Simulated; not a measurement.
**Run report: CH7BO3, single-point calculation**

The run: single-point calculation of CH7BO3. Method and program: RKS B97M-V/def2-TZVPP.

The geometry is the reactant side of a reaction. The reaction was set up to form B1–O6 and C2–H5 and to break B1–C2 and H5–O6 (atoms counted from 1 in the order of the input); sticks are drawn by distance alone. The geometry comes from this level: PBE0-D4/def2-TZVP.

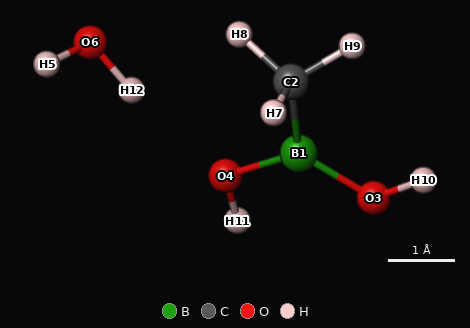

**Figure 1.** The structure (ball-and-stick view, seen at a tilt; atoms are numbered from 1 in the order of the input).

Key numbers:

- outcome: converged
- total energy: −7974.0735 eV
- SCF solution under orbital rotations: stable
- hardware: 8 threads of Arm Neoverse V2, 23 GiB of memory available, shared host
- wall time: 3.9 s (CPU time 28 s)
- peak memory: 0.48 GiB

Input:
```yaml
crystal:
  periodic: [false, false, false]
  atoms:
    - {symbol: B, position_ang: [-0.683623, -0.656618, -0.121622]}
    - {symbol: C, position_ang: [0.616141, -0.878243, 0.724156]}
    - {symbol: O, position_ang: [-1.578013, -1.636993, -0.449205]}
    - {symbol: O, position_ang: [-0.988180, 0.607431, -0.558704]}
    - {symbol: H, position_ang: [1.195266, 2.956210, 0.096110]}
    - {symbol: O, position_ang: [1.294234, 2.383816, -0.666818]}
    - {symbol: H, position_ang: [0.387582, -0.746246, 1.787736]}
    - {symbol: H, position_ang: [1.386380, -0.147387, 0.470264]}
    - {symbol: H, position_ang: [1.033553, -1.881607, 0.610166]}
    - {symbol: H, position_ang: [-1.327379, -2.505336, -0.130400]}
    - {symbol: H, position_ang: [-1.809536, 0.631659, -1.058997]}
    - {symbol: H, position_ang: [0.473576, 1.873512, -0.702685]}
basis:
  gaussian: {orbitals: def2-TZVPP}
hamiltonian: {xc: {name: B97M-V}}
```

Run as:
```bash
dft run in.yaml --threads 8 --pin off --events-out ev --progress --plain --max-ram 19148MiB
```

The program's output:
```
Functional definition: B97M-V
  name "B97M-V"
  cite "Mardirossian & Head-Gordon, J. Chem. Phys. 142, 074111 (2015) doi:10.1063/1.4907719"
  cite "Becke, J. Chem. Phys. 107, 8554 (1997) doi:10.1063/1.475007"
  cite "Vydrov & Van Voorhis, J. Chem. Phys. 133, 244103 (2010) doi:10.1063/1.3521275"
  # Of w^i u^j: cxij and so on, Table III.
  parameter cx00 = 1.000
  parameter cx01 = 1.308
  parameter cx02 = 1.901
  parameter cx10 = 0.416
  parameter cx11 = 3.070
  parameter css00 = 1.000
  parameter css02 = -1.855
  parameter css10 = -5.668
  parameter css32 = -20.497
  parameter css42 = -20.364
  parameter cos00 = 1.000
  parameter cos01 = 1.573
  parameter cos03 = -6.298
  parameter cos10 = 2.535
  parameter cos32 = -6.427
  parameter b = 6.0
  parameter c = 0.01
  gx(w, u) = cx00 + cx01*u + cx02*u^2 + (cx10 + cx11*u)*w
  gss(w, u) = css00 + css02*u^2 + css10*w + (css32*w^3 + css42*w^4)*u^2
  gos(w, u) = cos00 + cos01*u + cos03*u^3 + cos10*w + cos32*w^3*u^2
  exchange = spin_sum(e_x_unif_s*gx(b97_w, b97_u_x))
  correlation = spin_sum(e_c_pw_mod_same_spin*gss(b97_w, b97_u_same))
      + integral(e_c_pw_mod_opposite_spin*gos(b97_w_opposite, b97_u_opposite)) + vv10(b, c)
1215 factors; their error is unknown
mean field evaluation 1: about -7958.1750 eV, gradient 9.5e1 eV
mean field evaluation 2: about -7936.6848 eV, gradient 1.4e2 eV
mean field evaluation 4: about -7973.9803 eV, gradient 6.9e0 eV
mean field evaluation 8: about -7974.0908 eV, gradient 3.1e-1 eV
mean field evaluation 16: about -7974.0735 eV, gradient 2.1e-3 eV
mean field -7974.07348620 eV, -293.0417955968 hartree, gradient 2.6e-5 eV, S^2 0.000000; 0 other end points of the search recorded, 0 dependent functions left out
reference -7974.07354837 eV, -293.0417978815 hartree; 21, 21 occupied and 232, 232 virtual orbitals, 1215 factors
Total energy: -7974.07354837 eV, -293.0417978815 hartree
```
